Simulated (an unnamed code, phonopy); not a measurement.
# NaF (Villiaumite, Fm-3m): thermal expansion from first principles, part 4 of 5

Wanted: α(T), C_P(T) and B(T) of NaF (Villiaumite) in the quasi-harmonic approximation.

What experiment has found for this phase:
- volume expansion coefficient 95.1 1e-6/K and heat capacity C_P per formula unit 46.9 J/mol/K near room temperature (given in “High-Throughput Prediction of Finite-Temperature Properties using the Quasi-Harmonic Approximation”, 2016, arXiv:1603.06924)
- volume expansion coefficient 102.6 1e-6/K near room temperature (given in “Descriptors for thermal expansion in solids”, 2017, arXiv:1701.03966)

unnamed code; DFT LDA, scalar-relativistic, plane waves, PAW (the session's first sound run).

So far, volume expansion coefficient at 300 K (× 1e-6/K): step 7 (free-energy fit) 95.6.

**8. The quasi-harmonic study, q-mesh 4×4×4**

Thermal expansion follows from how the free energy of the vibrations (and of the electrons in a metal) changes with strain, so the program makes strained cells, their phonons and a fit in one run.

This step: DFT LDA, scalar-relativistic, plane waves, PAW (unnamed code).

Input file input.yaml:

```yaml
crystal:
  lattice:
    - [0.0, 2.2513435, 2.2513435]
    - [2.2513435, 0.0, 2.2513435]
    - [2.2513435, 2.2513435, 0.0]
  atoms:
    - { symbol: Na, position: [0.0, 0.0, 0.0] }
    - { symbol: F, position: [0.5, 0.5, 0.5] }
kpoints:
  mp_grid: { grid: [12, 12, 12] }
hamiltonian:
  xc: lda
scf:
  occupations: { method: fixed }
  lower_state_search: "off"
output:
  eigenvalues: true
phonons:
  method: dfpt
  qmesh: [4, 4, 4]
  temperatures: { t_max: 800.0, t_step: 50 }
  thermal_expansion: {}
```

Launch:

```sh
$ dft run input.yaml --threads 4 --pin off --max-ram 16384MiB --backend cpu --events-out ev --progress --plain --runs-dir out
```

Numbers of over 12 decimals in the logs are rounded to 6 here.

The log of the run:

```text
[...]
Crystal: 2 atoms, lattice volume = 22.822 Å³
Basis set: ecut = 487.2 eV, 537 PW (Γ), exchange–correlation on 48×48×48 points (8 copies of the dense FFT grid, shifted against one another)
Bands: 12, of which v1, the nominal top of the filled ones, is band 8 counted from 1 (7 counted from 0)
Symmetry: 48 space group operations
[...]
k-points: 72 of 1728
[...]
SCF iter   1: F=—  HF=-2263.123612 eV  |F-HF|=—  |Δ(HF+E_count)|=         —  Δρ=1.99e-2  dr2=6.26e-2  ethr=1.77e-3  ⟨swp⟩=4.7  Hψ=4207  notcnv=0  defer=138
[...]
SCF iter   8: F=-2263.099864 eV  HF=-2263.099864 eV  |F-HF|=9.09e-13  |Δ(HF+E_count)|=  2.00e-11  Δρ=1.90e-8  dr2=2.10e-14  ethr=1.00e-12  ⟨swp⟩=6.3  Hψ=4027  notcnv=0
SCF 1 converged in 8 iterations: F = -2263.099864 eV  dr2 = 2.10e-14
[...]
relax step   1: F+E_penalty+E_count = -2263.09986406 eV  Δ(F+E_penalty+E_count) = +0.000e0 eV  max|allowed force component| = 2.019e-29 eV/Å  Δτ_max = 0.0000 Å  (8 SCF iters, accepted)
SCF converged after 8 iterations
Free energy (F): -2263.099864 eV
[...]
Internal energy: -2263.099864 eV  (E = F + TS)
E sigma→0 (E₀):  -2263.099864 eV
Fermi energy:    1.252474 eV
[...]
--- Stress (GPa, compression-positive) ---
       -0.002988       0.000000       0.000000
        0.000000      -0.002988       0.000000
       -0.000000       0.000000      -0.002988
  P = ⅓ Tr σ = -0.0030 GPa (-0.030 kbar)
--- Band table (eV; the first three rows and the last of 72) ---
  k-point 0: bands = [... 4 lower, -17.2920, 1.2525, 1.2525, 1.2525, 7.7109, 20.4054, 20.4054, 20.4054]
  k-point 1: bands = [... 4 lower, -17.1567, 1.0884, 1.2310, 1.2310, 7.9821, 19.3892, 20.5318, 20.5318]
  k-point 2: bands = [... 4 lower, -16.9284, 0.6843, 1.1726, 1.1726, 8.6999, 17.8691, 20.8755, 20.8755]
  k-point 71: bands = [... 4 lower, -16.7506, 0.2433, 0.2433, 0.5784, 14.6301, 14.6301, 17.0702, 18.8063]
── thermal expansion: 3 new cells, 3 in all ──
thermal expansion: relaxation of cell 2
thermal expansion: relaxation of cell 3
── thermal expansion: 2 new cells, 5 in all ──
thermal expansion: relaxation of cell 4
thermal expansion: phonons of cell 4
thermal expansion: relaxation of cell 5
thermal expansion: phonons of cell 5
── thermal expansion: 8 new cells, 13 in all ──
thermal expansion: relaxation of cell 6
thermal expansion: relaxation of cell 7
thermal expansion: relaxation of cell 8
thermal expansion: relaxation of cell 9
thermal expansion: relaxation of cell 10
thermal expansion: relaxation of cell 11
thermal expansion: relaxation of cell 12
thermal expansion: relaxation of cell 13
thermal expansion: phonons of cell 6
thermal expansion: phonons of cell 7
thermal expansion: phonons of cell 8
thermal expansion: phonons of cell 9
thermal expansion: phonons of cell 10
--- Relaxed structure (1 steps of the walk, 1 accepted, 0 SCFs on fresh bases) ---
  F+E_penalty+E_count = -2263.09986406 eV   max|allowed force component| = 2.019e-29 eV/Å
  atoms:
    - { symbol: Na, position: [0.0, 0.0, 0.0] }
    - { symbol: F, position: [0.5, 0.5, 0.5] }
--- Thermal expansion: 13 cells in 3 rounds, 0 GPa ---
  no lower state was looked for at cell 4: scf.lower_state_search: off
  without vibrations: a 3.18382, b 3.18382, c 3.18382 Å, V 22.8209 Å³, B 61.22 GPa
  at 0 K: a 3.20151, b 3.20151, c 3.20151 Å, V 23.2032 Å³, B 58.31 GPa
  zero-point expansion: a +0.555, b +0.555, c +0.555, V +1.675 %
[...]
0.00    3.20151    3.20151    3.20151    23.2032 |    0.00    0.00    0.00    0.00 |   54.00 |     0.000     0.000 |    58.31    58.31
   100.00    3.20284    3.20284    3.20284    23.2322 |   13.25   13.25   13.25   39.75 |   75.05 |    22.133    22.005 |    57.61    57.95
   200.00    3.20955    3.20955    3.20955    23.3786 |   26.45   26.45   26.45   79.36 |   88.27 |    40.493    39.515 |    55.15    56.51
   298.15    3.21887    3.21887    3.21887    23.5829 |   32.11   32.11   32.11   96.33 |       - |    46.953    44.898 |    52.29    54.68
   350.00    3.22442    3.22442    3.22442    23.7050 |   34.26   34.26   34.26  102.78 |   99.88 |    48.923    46.248 |    50.69    53.63
   450.00    3.23610    3.23610    3.23610    23.9635 |   38.03   38.03   38.03  114.10 |  106.30 |    51.724    47.713 |    47.44    51.43
   550.00    3.24907    3.24907    3.24907    24.2527 |   42.03   42.03   42.03  126.09 |  112.78 |    54.084    48.472 |    43.95    49.03
   650.00    3.26351    3.26351    3.26351    24.5776 |   46.88   46.88   46.88  140.63 |  119.88 |    56.546    48.911 |    40.12    46.39
   750.00    3.27985    3.27985    3.27985    24.9486 |   53.37   53.37   53.37  160.11 |  128.17 |    59.546    49.187 |    35.86    43.42
   800.00    3.28895    3.28895    3.28895    25.1569 |   57.65   57.65   57.65  172.95 |  133.00 |    61.437    49.288 |    33.52    41.78
[...]
vibrations' free energy: its fit leaves 0.0002 meV an atom at the most
  the electrons' free energy at temperature is not in it: every band gap is over 0.83 eV
  free energies summed between the sampled wave vectors
[...]
the FFT grids of the static calculations differ: 24 × 24 × 24, 25 × 25 × 25
  band gaps on the cells' k-points are 5.694 to 6.638 eV
```

Run time: 13 min. Hardware: 4 threads of Arm Neoverse V2, shared host; peak memory 1.4 GiB.

This step gave:

| Property | Result |
| --- | --- |
| volume expansion coefficient at 298 K | 96.33 1e-6/K |
| C_P at 298 K | 23.48 J/mol-atom/K |
| entropy at 298 K | 25.11 J/mol-atom/K |
| isothermal bulk modulus at 298 K | 52.29 GPa |
| Grüneisen parameter at 298 K | 1.593 |
| principal linear expansion coefficients at 298 K | 32.11, 32.11, 32.11 1e-6/K |

Strained cells of the study; zero-point energy where phonons were solved; the pressures are stresses at a fixed cutoff and can carry an offset from the finite basis. Expansion cells, by row:

```
cell  |a| (Å)  |b| (Å)  |c| (Å)  V (Å³/atom)  E - E_lowest (meV/atom)  pressure, compression positive (GPa)  gap (eV)  zero-point energy (meV/atom)
   1    3.184    3.184    3.184        11.41                        0                                -0.026     6.458                             -
   2    3.209    3.209    3.209        11.69                    1.224                                -1.409     6.319                             -
   3    3.159    3.159    3.159        11.14                    1.267                                 1.521     6.602                             -
   4    3.184    3.184    3.184        11.41                        0                                -0.039     6.457                         44.59
   5      3.2      3.2      3.2        11.59                    0.498                                -0.921     6.369                         43.52
   6    3.209    3.209    3.209        11.69                    1.207                                -1.399      6.32                         42.92
   7    3.234    3.234    3.234        11.96                    4.676                                -2.613     6.187                         41.27
   8     3.26     3.26     3.26        12.25                    10.27                                -3.693     6.058                         39.66
   9    3.286    3.286    3.286        12.54                    17.84                                 -4.65     5.934                         38.07
  10    3.311    3.311    3.311        12.84                    27.27                                -5.494     5.813                          36.5
  11    3.152    3.152    3.152        11.08                    1.972                                 1.924     6.638                             -
  12    3.168    3.168    3.168        11.24                    0.478                                 0.909     6.547                             -
  13    3.338    3.338    3.338        13.15                    38.63                                -6.246     5.694                             -
```

Quasi-harmonic; a, b, c are the run's own cell vectors. Expansion, by row:

```
T (K)  a (Å)  b (Å)  c (Å)  alpha (deg)  beta (deg)  gamma (deg)  cell volume (Å³/cell)  alpha_a (1e-6/K)  alpha_b (1e-6/K)  alpha_c (1e-6/K)  alpha_V (1e-6/K)  C_P (J/mol-atom/K)  C_V (J/mol-atom/K)  S (J/mol-atom/K)  B_T (GPa)  B_S (GPa)  Grueneisen  extrapolation  fit error (1e-6/K)
    0  3.202  3.202  3.202           60          60           60                   23.2                 0                 0                 0                 0                   0                   0                 0      58.31      58.31           -              0                   0
   50  3.202  3.202  3.202           60          60           60                  23.21              2.53              2.53              2.53               7.6               2.637               2.635             0.848      58.25      58.28       1.174              0                0.02
  100  3.203  3.203  3.203           60          60           60                  23.23             13.25             13.25             13.25             39.75               11.07                  11              5.26      57.61      57.95       1.456              0                0.05
  150  3.206  3.206  3.206           60          60           60                  23.29             21.48             21.48             21.48             64.44               16.94                16.7             10.97      56.48      57.31       1.529              0                0.05
  200   3.21   3.21   3.21           60          60           60                  23.38             26.45             26.45             26.45             79.36               20.25               19.76             16.34      55.15      56.51       1.559              0                0.02
  250  3.214  3.214  3.214           60          60           60                  23.48             29.73             29.73             29.73              89.2               22.22               21.46             21.09      53.72      55.61       1.578              0                0.07
298.1  3.219  3.219  3.219           60          60           60                  23.58             32.11             32.11             32.11             96.33               23.48               22.45             25.11      52.29      54.68       1.593              0                0.13
  300  3.219  3.219  3.219           60          60           60                  23.59             32.19             32.19             32.19             96.57               23.52               22.48             25.26      52.24      54.65       1.594              0                0.13
  350  3.224  3.224  3.224           60          60           60                   23.7             34.26             34.26             34.26             102.8               24.46               23.12             28.96      50.69      53.63       1.608              0                0.16
  400   3.23   3.23   3.23           60          60           60                  23.83             36.16             36.16             36.16             108.5               25.21               23.55             32.28       49.1      52.55       1.623              0                0.14
  450  3.236  3.236  3.236           60          60           60                  23.96             38.03             38.03             38.03             114.1               25.86               23.86             35.28      47.44      51.43       1.637              0                0.07
  500  3.242  3.242  3.242           60          60           60                   24.1             39.96             39.96             39.96             119.9               26.46               24.07             38.04      45.73      50.26       1.653              0                0.14
  550  3.249  3.249  3.249           60          60           60                  24.25             42.03             42.03             42.03             126.1               27.04               24.24             40.59      43.95      49.03        1.67              0                0.26
  600  3.256  3.256  3.256           60          60           60                  24.41             44.31             44.31             44.31             132.9               27.64               24.36             42.97      42.08      47.74       1.688              0                 0.3
  650  3.264  3.264  3.264           60          60           60                  24.58             46.88             46.88             46.88             140.6               28.27               24.45              45.2      40.12      46.39       1.708              0                0.15
  700  3.271  3.271  3.271           60          60           60                  24.76             49.85             49.85             49.85             149.6               28.97               24.53             47.33      38.06      44.95       1.729              0                0.42
  750   3.28   3.28   3.28           60          60           60                  24.95             53.37             53.37             53.37             160.1               29.77               24.59             49.35      35.86      43.42       1.754              0                0.99
  800  3.289  3.289  3.289           60          60           60                  25.16             57.65             57.65             57.65             172.9               30.72               24.64              51.3      33.52      41.78       1.782              0                0.92
```

Expansion coefficient against temperature; values in 1e-6/K:

```
temperature (K)  volume  principal 1
              0       0            0
             50     7.6         2.53
            100    39.8         13.2
            150    64.4         21.5
            200    79.4         26.4
            250    89.2         29.7
            298    96.3         32.1
            300    96.6         32.2
            350     103         34.3
            400     108         36.2
            450     114         38.0
            500     120         40.0
            550     126         42.0
            600     133         44.3
            650     141         46.9
            700     150         49.9
            750     160         53.4
            800     173         57.6
```

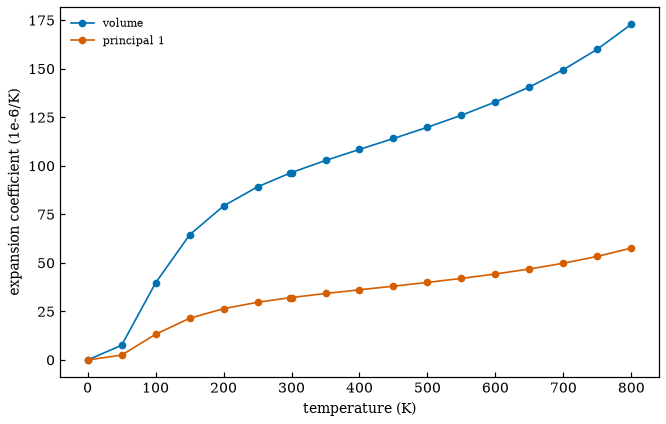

Expansion coefficient, plotted against temperature.

Changing the q-mesh (2×2×2 → 4×4×4) takes the volume expansion at 298 K from 95.6 to 96.3 × 10⁻⁶/K and B_T from 52.4 to 52.3 GPa.

**9. Quasi-harmonic fit by phonopy**

This step: DFT LDA, scalar-relativistic, plane waves, PAW (phonopy 4.10.0).

This step gave:

```yaml
volume_expansion_coefficient_at_300_k: 96.32 1e-6/K
isothermal_bulk_modulus_at_300_k: 52.23 GPa
c_p_at_300_k: 23.57 J/mol-atom/K
grueneisen_parameter_at_300_k: 1.59
```

Table of energy (each curve on its own zero) by volume; values in meV/atom:

```
volume (Å³/atom)  static  F at 0 K  F at 300 K  F at 800 K
          11.413       0      3.66        7.33        18.0
          11.585     0.5      3.09        5.82        13.6
          11.685    1.21      3.19        5.36        11.5
          11.963    4.68      5.02        5.58           7
          12.248    10.3      8.99        7.84        4.37
          12.540    17.8      15.0        12.0        3.41
          12.838    27.3      22.8        17.8        3.93
```

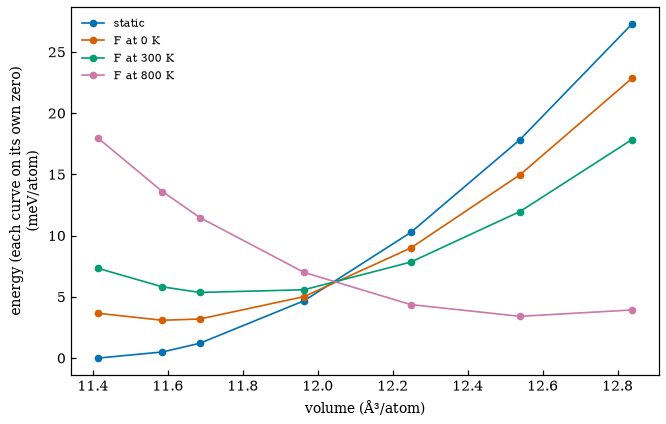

Energy (each curve on its own zero), plotted against volume.

Phonopy-qha, vinet fit of F(V) at each temperature. Qha vinet, by row:

```
T (K)  fitted volume (Å³/atom)  alpha_V (1e-6/K)  B_T (GPa)  C_P (J/mol-atom/K)  Grueneisen
  100                    11.62             38.21      57.58               10.59       1.399
  150                    11.65             62.81      56.47               16.79        1.49
  200                    11.69             78.49      55.15               20.24       1.542
  250                    11.74             88.73      53.73               22.26        1.57
  300                    11.79             96.32      52.23               23.57        1.59
  350                    11.85             102.7      50.67               24.51       1.606
  400                    11.92             108.5      49.05               25.26       1.622
  450                    11.98             114.3      47.37                25.9       1.637
  500                    12.05             120.2      45.63                26.5       1.654
  550                    12.13             126.6      43.83               27.08       1.672
  600                    12.21             133.5      41.97               27.68       1.691
  650                    12.29             141.2      40.05               28.31       1.712
  700                    12.38               150      38.05               29.01       1.734
  750                    12.48               160      35.99               29.79       1.759
```

The volume expansion coefficient by temperature; values in 1e-6/K:

```
temperature (K)  phonopy-qha, Vinet  unnamed's own study
            100                38.2                39.8
            150                62.8                64.4
            200                78.5                79.4
            250                88.7                89.2
            300                96.3                96.6
            350                 103                 103
            400                 109                 108
            450                 114                 114
            500                 120                 120
            550                 127                 126
            600                 134                 133
            650                 141                 141
            700                 150                 150
            750                 160                 160
```

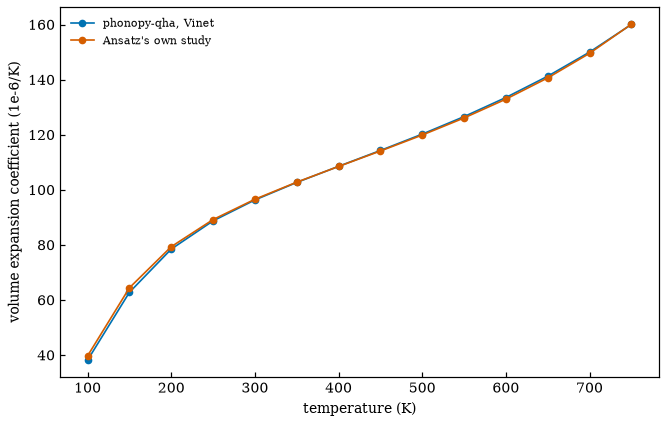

Volume expansion coefficient, plotted against temperature.

The fit gives a volume expansion of 96.3 × 10⁻⁶/K at 300 K, against 96.3 at 298 K from the study itself, whose static fit uses more cells.

(Part 4 of 5 ends here.)

[Logs are printed without paths, hosts, clocks, repeated set-up lines and the standing remarks that a program may print on its own settings, such as how far it seeks lower states.]

[Hosts, paths, dates, database ids (printed as entryN), source tags and the programs' standing remarks are cut or masked in the printed files.]

[A step with changed settings may run another functional than the one named; its input shows which.]
